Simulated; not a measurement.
# Field-gradient calculation, with input and output: Sn12O23F (part 1 of 3)

Sn12O23F (defect cell, 36 atoms in the cell), computed with DFT, r2SCAN, plane-wave PAW, default files, scalar-relativistic, spin-polarised.

It belongs to a series of runs on one base structure; here: F on a O site, charge +0, r2SCAN at the relaxed positions.

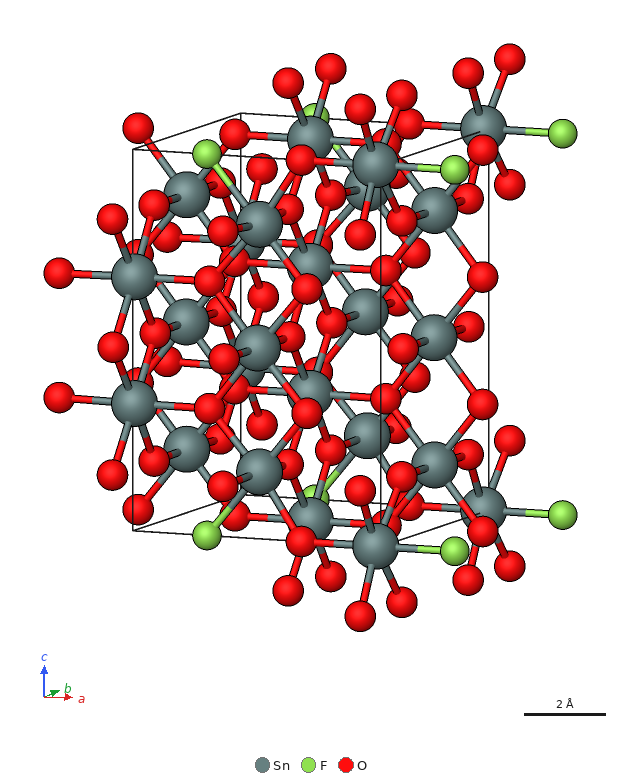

The structure as given in the input (ball-and-stick view of the cell of the calculation, seen slightly off an axis; bonded neighbours outside the cell are drawn too). Near neighbours in the crystal (not all of them lie inside the picture): Sn has 1 F at 2.14 to 2.20 Å and 5 O at 2.01 to 2.04 Å; Sn has 6 O at 2.03 to 2.08 Å; F has 3 Sn at 2.14 to 2.20 Å; O has 3 Sn at 2.01 to 2.08 Å.

The input
```yaml
crystal:
  lattice:
    - [4.738, 4.738, 0.0]
    - [-4.738, 4.738, 0.0]
    - [0.0, 0.0, 9.5595]
  atoms:
    - { symbol: Sn, position: [-0.0200272016, 0.0, 0.0] }
    - { symbol: Sn, position: [0.0064019981, 0.0, 0.3339530641] }
    - { symbol: Sn, position: [0.0064019981, 0.0, 0.6660469359] }
    - { symbol: Sn, position: [0.4989840556, 0.5, 0.0] }
    - { symbol: Sn, position: [0.4978148009, 0.5, 0.3335424566] }
    - { symbol: Sn, position: [0.4978148009, 0.5, 0.6664575434] }
    - { symbol: Sn, position: [0.5109807476, 0.0, 0.1754613104] }
    - { symbol: Sn, position: [0.5027941764, 0.0, 0.5] }
    - { symbol: Sn, position: [0.5109807476, 0.0, 0.8245386896] }
    - { symbol: Sn, position: [-9.44872e-05, 0.5, 0.1664853095] }
    - { symbol: Sn, position: [-0.0024555521, 0.5, 0.5] }
    - { symbol: Sn, position: [-9.44872e-05, 0.5, 0.8335146905] }
    - { symbol: F, position: [0.298963168, 0.0, 0.0], spin: 1.0 }
    - { symbol: O, position: [0.309079943, 0.0, 0.3331540773] }
    - { symbol: O, position: [0.309079943, 0.0, 0.6668459227] }
    - { symbol: O, position: [0.8034928015, 0.5, 0.0] }
    - { symbol: O, position: [0.8031302848, 0.5, 0.3319052893] }
    - { symbol: O, position: [0.8031302848, 0.5, 0.6680947107] }
    - { symbol: O, position: [0.4948321623, 0.3023912466, 0.16556135] }
    - { symbol: O, position: [0.5003303504, 0.3044970716, 0.5] }
    - { symbol: O, position: [0.4948321623, 0.3023912466, 0.83443865] }
    - { symbol: O, position: [0.0015207938, 0.8068975045, 0.1645479179] }
    - { symbol: O, position: [0.0055424003, 0.8047504288, 0.5] }
    - { symbol: O, position: [0.0015207938, 0.8068975045, 0.8354520821] }
    - { symbol: O, position: [0.6800241943, 0.0, 0.0] }
    - { symbol: O, position: [0.7026780828, 0.0, 0.3370310202] }
    - { symbol: O, position: [0.7026780828, 0.0, 0.6629689798] }
    - { symbol: O, position: [0.1943456878, 0.5, 0.0] }
    - { symbol: O, position: [0.1933693021, 0.5, 0.3329921567] }
    - { symbol: O, position: [0.1933693021, 0.5, 0.6670078433] }
    - { symbol: O, position: [0.4948321623, 0.6976087534, 0.16556135] }
    - { symbol: O, position: [0.5003303504, 0.6955029284, 0.5] }
    - { symbol: O, position: [0.4948321623, 0.6976087534, 0.83443865] }
    - { symbol: O, position: [0.0015207938, 0.1931024955, 0.1645479179] }
    - { symbol: O, position: [0.0055424003, 0.1952495712, 0.5] }
    - { symbol: O, position: [0.0015207938, 0.1931024955, 0.8354520821] }
magnetization:
  spin_polarized: true
kpoints:
  mp_grid: { grid: [3, 3, 2] }
scf:
  occupations: { method: fermi_dirac, width: 0.01 }
hamiltonian:
  xc: r2scan
  pseudopotentials: { kind: paw }
output:
  forces: true
  stress: true
  populations: true
  efg:
    quadrupole_moments_barn: { Sn: -0.132, O: -0.02558 }
    contact_densities: true
```

Run on 4 threads of Intel Xeon @ 2.90GHz (Ice Lake), 64 GiB of memory available, shared host.

Launched with:
```bash
dft run input.yaml --threads 4 --pin off --max-ram 8192MiB --backend cpu --events-out ev --progress --plain --runs-dir out
```

Log
```
Sn: output.efg is read without spin–orbit coupling, which moves field gradients at and beside such atoms by some per cent and up to a factor of two; PAW files take it under magnetization.noncollinear and magnetization.spin_orbit
Engine: dft, x86_64-unknown-linux-gnu
Pseudopotentials: kind: paw
Pseudopotential: Sn, paw, valence charge 14, recommended cutoff 500 eV (meta_gga), Sn.paw
Pseudopotential: F, paw, valence charge 7, recommended cutoff 500 eV (meta_gga), F.paw
Pseudopotential: O, paw, valence charge 6, recommended cutoff 500 eV (meta_gga), O.paw
Functional definition: r2SCAN
  parameter k0 = 0.174
  parameter k1 = 0.065
  parameter a1 = 4.9479
  exchange = r2scan_x(k0 = k0, k1 = k1, a1 = a1)
  correlation = r2scan_c
Crystal: 36 atoms, lattice volume = 429.196 Å³
Basis set: ecut = 500 eV, 10931 PW (Γ), exchange–correlation on 200×200×288 points (64 copies of the dense FFT grid, shifted against one another)
Bands: 193, of which v1, the nominal top of the filled ones, is band 157 counted from 1 (156 counted from 0)
Symmetry: 4 space group operations
Space group: Pmm2 (ITA 25), of the structure as read, at distance tolerance 7.5e-5 Å
Magnetic group: BNS 25.57 (UNI 155), of the structure as read, at distance tolerance 7.5e-5 Å
k-points: 8 of 18 (time reversal used)
Non-local potential: Sn, projectors of the file, l = 0: 2, l = 1: 2, l = 2: 2, l = 3: 2
Non-local potential: F, projectors of the file, l = 0: 2, l = 1: 2, l = 2: 1
Non-local potential: O, projectors of the file, l = 0: 2, l = 1: 2, l = 2: 1
PAW form: soft (Blöchl's): semilocal exchange-correlation on the pseudo side does not see the compensation charge
PAW frozen core: Sn, regenerated for the run's functional (the file was generated under x = pbe(κ = 0.804, μ = 0.2195149727645171), c = pbe(β = 0.06672455060314922))
PAW frozen core: F, regenerated for the run's functional (the file was generated under x = pbe(κ = 0.804, μ = 0.2195149727645171), c = pbe(β = 0.06672455060314922))
PAW frozen core: O, regenerated for the run's functional (the file was generated under x = pbe(κ = 0.804, μ = 0.2195149727645171), c = pbe(β = 0.06672455060314922))
PAW one-centre angular grid: Sn, 590 points (default); XC on 249 of its mesh's 2787 points in the sphere
PAW one-centre angular grid: F, 302 points (default); XC on 160 Gauss nodes
PAW one-centre angular grid: O, 302 points (default); XC on 160 Gauss nodes
Initial density: superposition of atomic densities (chi_scale 0.1, normalization cell, long waves kept (reshape's long-wave potential 0.42 eV rms))
Starting moments: Σ|m| = 1 μB on 1 of 36 sites
Initial wavefunctions: pseudopotential atomic-orbital guess
Functional: x = r2scan, c = r2scan; τ floored in thin density (d = 2e-4 eV/Å³)
SCF iter   1: F=—  HF=-86363.982442 eV  |F-HF|=—  |Δ(HF+E_count)|=         —  Δρ=6.46e-2 (↑6.46e-2 ↓5.25e-2)  dr2=5.58e1  dr2_τ=1.13e0  dr2_m=5.09e-1  M=0.221 μB ∫|m|=0.606 μB  β_m=0.30  ethr=3.10e-3  ⟨swp⟩=5.4  Hψ=11557  notcnv=0  defer=144
preconditioner: auto → Kerker (q_TF=auto, 2.588 Å⁻¹)  [metal: Δε(μ)=0.004 eV  Ē_g=21.360 eV  σ=0.010 eV  W_gap=0.11  n_scr=122 (ndim 8)  ℏωp=31.7 eV  f_vac=0.000  D(μ)=10.48/eV (n_scr^D=66)]
spin=Collinear: Kerker preconditioning applied to the charge; magnetization (m = ρ↑ − ρ↓) channel mixes plain (no charge-response kernel on spin).
SCF iter   2: F=—  HF=-86357.931375 eV  |F-HF|=—  |Δ(HF+E_count)|=    6.05e0  Δρ=3.82e-2 (↑3.82e-2 ↓3.36e-2)  dr2=2.02e1  dr2_τ=1.30e-1  dr2_m=5.03e-1  M=0.121 μB ∫|m|=0.356 μB  β_m=0.30  ethr=3.10e-3  ⟨swp⟩=2.3  Hψ=5825  notcnv=0  defer=452  κ⁻¹=1.0e0(r=1)
preconditioner: auto → Resta (q_TF=auto, 2.588 Å⁻¹)  ε∞=3.2  [insulator: Δε(μ)=0.023 eV  Ē_g=21.317 eV  σ=0.010 eV  W_gap=0.52  n_scr=122 (ndim 8)  ℏωp=31.7 eV  f_vac=0.000  D(μ)=8.92/eV (n_scr^D=48)  ε∞_Penn≈3.2]
spin=Collinear: Resta preconditioning applied to the charge; magnetization (m = ρ↑ − ρ↓) channel mixes plain (no charge-response kernel on spin).
SCF iter   3: F=—  HF=-86355.437335 eV  |F-HF|=—  |Δ(HF+E_count)|=    2.49e0  Δρ=2.04e-2 (↑1.98e-2 ↓2.04e-2)  dr2=5.28e0  dr2_τ=6.76e-2  dr2_m=3.25e-1  M=0.088 μB ∫|m|=0.248 μB  β_m=0.30  ethr=3.10e-3  ⟨swp⟩=2.3  Hψ=4643  notcnv=0  defer=452  κ⁻¹=7.6e-2(r=2)
SCF iter   4: F=—  HF=-86354.810976 eV  |F-HF|=—  |Δ(HF+E_count)|=   6.26e-1  Δρ=1.24e-2 (↑9.62e-3 ↓1.24e-2)  dr2=8.48e-1  dr2_τ=2.52e-2  dr2_m=1.98e-1  M=0.074 μB ∫|m|=0.184 μB  β_m=0.30  ethr=1.69e-3  ⟨swp⟩=3.9  Hψ=6008  notcnv=0  defer=454  κ⁻¹=1.1e-2(r=3)
SCF iter   5: F=—  HF=-86354.767198 eV  |F-HF|=—  |Δ(HF+E_count)|=   4.38e-2  Δρ=6.07e-3 (↑5.82e-3 ↓6.07e-3)  dr2=9.29e-2  dr2_τ=4.71e-3  dr2_m=1.16e-1  M=0.067 μB ∫|m|=0.149 μB  β_m=0.30  ethr=2.71e-4  ⟨swp⟩=3.1  Hψ=5653  notcnv=0  defer=454  κ⁻¹=3.0e-4(r=4)
SCF iter   6: F=—  HF=-86354.805352 eV  |F-HF|=—  |Δ(HF+E_count)|=   3.82e-2  Δρ=4.41e-3 (↑4.21e-3 ↓4.41e-3)  dr2=1.28e-2  dr2_τ=1.79e-3  dr2_m=6.77e-2  M=0.055 μB ∫|m|=0.120 μB  β_m=0.30  ethr=2.97e-5  ⟨swp⟩=3.4  Hψ=5953  notcnv=0  defer=452  κ⁻¹=1.0e-4(r=5)
SCF iter   7: F=—  HF=-86354.820607 eV  |F-HF|=—  |Δ(HF+E_count)|=   1.53e-2  Δρ=3.22e-3 (↑3.15e-3 ↓3.22e-3)  dr2=1.69e-3  dr2_τ=9.84e-4  dr2_m=3.93e-2  M=0.045 μB ∫|m|=0.099 μB  β_m=0.39  ethr=4.08e-6  ⟨swp⟩=2.7  Hψ=5368  notcnv=0  defer=452
Mixer restart at iter 7: flushing history
spin-set hold released at iteration 7 (site moments contracting): the magnetisation degrees of freedom join the quasi-Newton model from the next iteration; the mixer history was flushed
SCF iter   8: F=—  HF=-86354.829025 eV  |F-HF|=—  |Δ(HF+E_count)|=   8.42e-3  Δρ=2.21e-3 (↑2.14e-3 ↓2.21e-3)  dr2=8.69e-4  dr2_τ=5.01e-4  dr2_m=1.83e-2  M=0.036 μB ∫|m|=0.078 μB  β_m=1.20  ethr=5.41e-7  ⟨swp⟩=2.7  Hψ=5327  notcnv=0  defer=452  κ⁻¹=1.0e0(r=1)
SCF iter   9: F=—  HF=-86354.836845 eV  |F-HF|=—  |Δ(HF+E_count)|=   7.82e-3  Δρ=1.54e-4 (↑1.49e-4 ↓1.54e-4)  dr2=1.29e-4  dr2_τ=4.03e-6  dr2_m=5.99e-5  M=0.005 μB ∫|m|=0.015 μB  β_m=0.32  ethr=2.78e-7  ⟨swp⟩=3.3  Hψ=7493  notcnv=0  defer=452  κ⁻¹=3.2e-3(r=2)
SCF iter  10: F=—  HF=-86354.837468 eV  |F-HF|=—  |Δ(HF+E_count)|=   6.23e-4  Δρ=6.62e-5 (↑5.95e-5 ↓6.62e-5)  dr2=4.82e-5  dr2_τ=8.70e-7  dr2_m=4.70e-6  M=0.000 μB ∫|m|=0.006 μB  β_m=0.30  ethr=4.11e-8  ⟨swp⟩=2.8  Hψ=5525  notcnv=0  defer=452  κ⁻¹=7.1e-4(r=3)
SCF iter  11: F=—  HF=-86354.837485 eV  |F-HF|=—  |Δ(HF+E_count)|=   1.70e-5  Δρ=3.21e-5 (↑2.94e-5 ↓3.21e-5)  dr2=1.01e-5  dr2_τ=2.11e-7  dr2_m=1.85e-6  M=-0.001 μB ∫|m|=0.003 μB  β_m=0.42  ethr=1.54e-8  ⟨swp⟩=2.9  Hψ=5626  notcnv=0  defer=452  κ⁻¹=1.4e-4(r=4)
SCF iter  12: F=—  HF=-86354.837593 eV  |F-HF|=—  |Δ(HF+E_count)|=   1.07e-4  Δρ=1.18e-5 (↑1.14e-5 ↓1.18e-5)  dr2=2.19e-6  dr2_τ=2.32e-8  dr2_m=1.85e-7  M=-0.001 μB ∫|m|=0.001 μB  β_m=0.46  ethr=3.24e-9  ⟨swp⟩=3.1  Hψ=6851  notcnv=0  defer=452  κ⁻¹=2.3e-5(r=5)
SCF iter  13: F=—  HF=-86354.837593 eV  |F-HF|=—  |Δ(HF+E_count)|=   3.36e-7  Δρ=4.73e-6 (↑4.31e-6 ↓4.73e-6)  dr2=2.33e-7  dr2_τ=4.69e-9  dr2_m=4.34e-8  M=-0.001 μB ∫|m|=0.001 μB  β_m=0.57  ethr=7.00e-10  ⟨swp⟩=2.9  Hψ=5243  notcnv=0  defer=452  κ⁻¹=7.2e-6(r=6)
SCF iter  14: F=—  HF=-86354.837592 eV  |F-HF|=—  |Δ(HF+E_count)|=   7.45e-7  Δρ=2.58e-6 (↑2.37e-6 ↓2.58e-6)  dr2=2.25e-8  dr2_τ=1.01e-9  dr2_m=1.61e-8  M=-0.000 μB ∫|m|=0.001 μB  β_m=0.30  ethr=3.19e-11  ⟨swp⟩=16.4  Hψ=18377  notcnv=0  κ⁻¹=2.9e-7(r=7)
SCF iter  15: F=—  HF=-86354.837594 eV  |F-HF|=—  |Δ(HF+E_count)|=   1.51e-6  Δρ=7.83e-7 (↑7.83e-7 ↓7.46e-7)  dr2=2.87e-9  dr2_τ=1.05e-10  dr2_m=1.35e-9  M=0.000 μB ∫|m|=0.000 μB  β_m=0.88  ethr=7.18e-12  ⟨swp⟩=6.0  Hψ=11496  notcnv=0  κ⁻¹=6.5e-8(r=8)
SCF iter  16: F=-86354.837594 eV  HF=-86354.837594 eV  |F-HF|=1.84e-8  |Δ(HF+E_count)|=   2.23e-7  Δρ=3.06e-7 (↑2.72e-7 ↓3.06e-7)  dr2=7.16e-10  dr2_τ=1.37e-11  dr2_m=1.04e-10  M=0.000 μB ∫|m|=0.000 μB  ethr=1.00e-12  ⟨swp⟩=4.3  Hψ=8908  notcnv=0
SCF 1 converged in 16 iterations: F = -86354.837594 eV  dr2 = 7.16e-10
  greatest PAW one-centre occupation: 0.996 electrons in one spin orbital (limit 2), on the Sn atom at site 7 (counted from 0), in its partial waves of l = 2
```

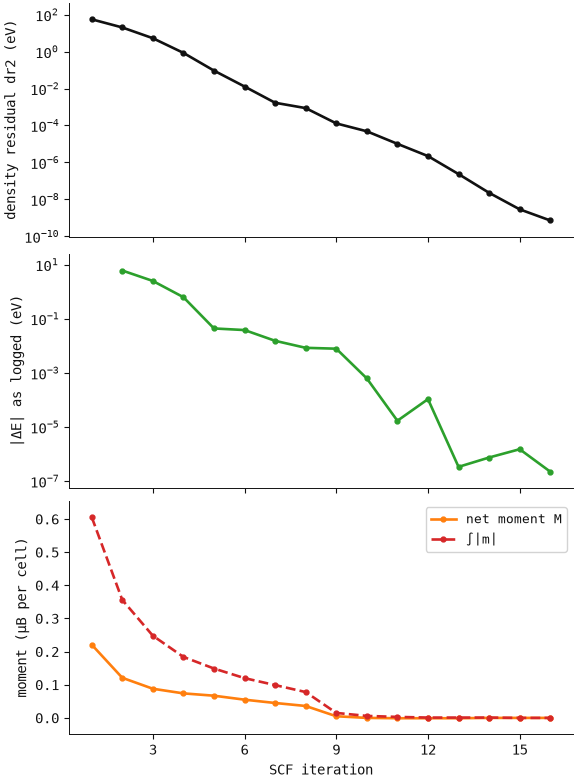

Convergence of the self-consistent field: density residual dr2, size of the energy change and magnetic moment against the SCF iteration. The residual falls at every step. The net moment goes from 0.2 to 0.0 μB per cell, and ∫|m| falls to zero.

```
WARN: the starting moments were not kept: the SCF closed with an absolute magnetisation of 1.6e-4 μB, where they sum to 1 μB in size (1 site). That is at most 0.1 of that sum. Measured as dr2_m measures the in/out step, that magnetisation stands 8.9e-10 eV from none, at or under the dr2_threshold of 1.0e-7 eV: it is no larger than a step whose dr2_m would equal this threshold. The system may hold no moment; this SCF shows only that its start led to no more than that. To try another start: raise the starting moments (crystal.atoms[].spin, magnetization.per_species, magnetization.initial_magnetization, or on a non-collinear deck that types none of these the spinor_matrix: blocks that start its atoms; where the total moment is fixed, keep their sum and leave initial_magnetization as it is; typed ones take the place of any that the run laid by itself, positive ones on a crystal's lanthanoids without a Hubbard term where scf.initial_density.shell_occupations: [] is typed) or, if the notice of its spin-set hold's release reads "site moments contracting" or "site moments show no strong build", lengthen the hold (scf.mixing.spin_hold: { on: { confirm: 4 } }). Each may lead to a state that holds a moment. A second SCF, from the converged charge density, with the starting moments and any scf.initial_density.shell_occupations laid on it anew, would have followed, and was not run: the deck does not ask for one (magnetization.retry_lost_moments is false, the default). To let it run, set magnetization.retry_lost_moments: true and run the deck again, where that key's refused combinations let it; where memory then withholds it, that run's warning says so.
this state was not tested for a lower state beside it, because the mixer in use, unlike msr1, does not test its closes by its own steps (another_mixer; see scf.mixing.algorithm and scf.lower_state_search)
SCF converged after 16 iterations
Magnetization: 0.0001 μB (156.5001 up, 156.4999 down)
Absolute magnetization: 0.0002 μB (∫|ρ↑−ρ↓|, with the PAW one-centre terms)
Spin contamination: 0.0000 ħ² per cell (⟨S²⟩ above its minimum at these occupations)
```

The run behind this (36 atoms in its input) took 1.9 min on 4 threads of Intel Xeon Platinum 8375C (Ice Lake). The machine was shared, and the program was a development build.
